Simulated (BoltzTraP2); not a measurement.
# SnBr₂: S against the chemical potential

SnBr₂ in the trigonal space group P3̄m1; a = 4.285 Å and c = 6.534 Å. Bands from the unnamed code with PBEsol, interpolated and summed by BoltzTraP2 with a constant relaxation time.

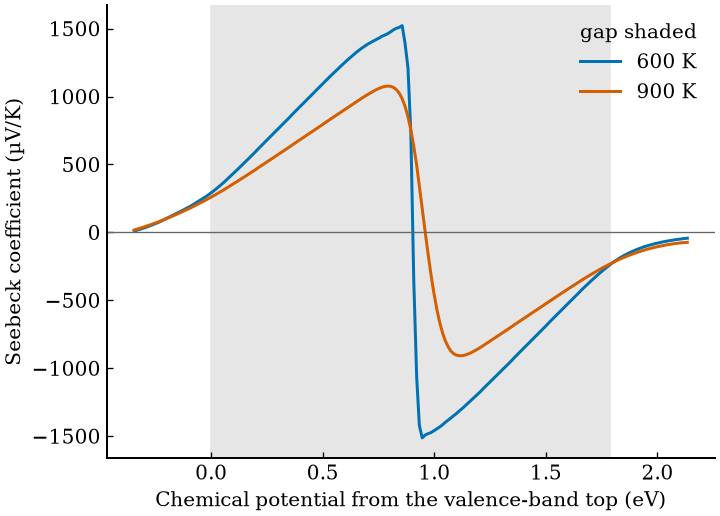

At 600 K S reaches 1522 µV/K on the hole side of the gap and −1513 µV/K on the electron side. It passes through zero at 0.90 eV, where the parts of holes and electrons cancel, close to the middle of the gap. The rule of Goldsmid and Sharp, E_g ≈ 2e|S|T at the largest |S|, gives 1.83 eV; the gap of these bands is 1.79 eV. PBEsol tends to make gaps too small, and the peaks with them. Spin–orbit coupling is left out; it would split the bands at the edges, which can change the curves for holes most. Whether SnBr₂ takes this structure at room conditions isn't tested here.

Unless a measurement is named, the values are calculated.

Wall times in the study that this comes from, which may hold more runs than are used here (PBEsol, SnBr2, 3 atoms), all on 2 threads of Arm Neoverse V2, shared host:

| program | run | k-mesh | cutoff | dense mesh | wall time |
| --- | --- | --- | --- | --- | --- |
| unnamed code | cell relaxation | 9×9×4 | 420 eV | – | 7.9 s |
| unnamed code | SCF, dense-mesh levels and bands, from a saved state | 9×9×4 | 420 eV | 18×18×10 | 16 s |
| BoltzTraP2 | BoltzTraP2 interpolation and integration | – | – | 18×18×10 | 4 s |
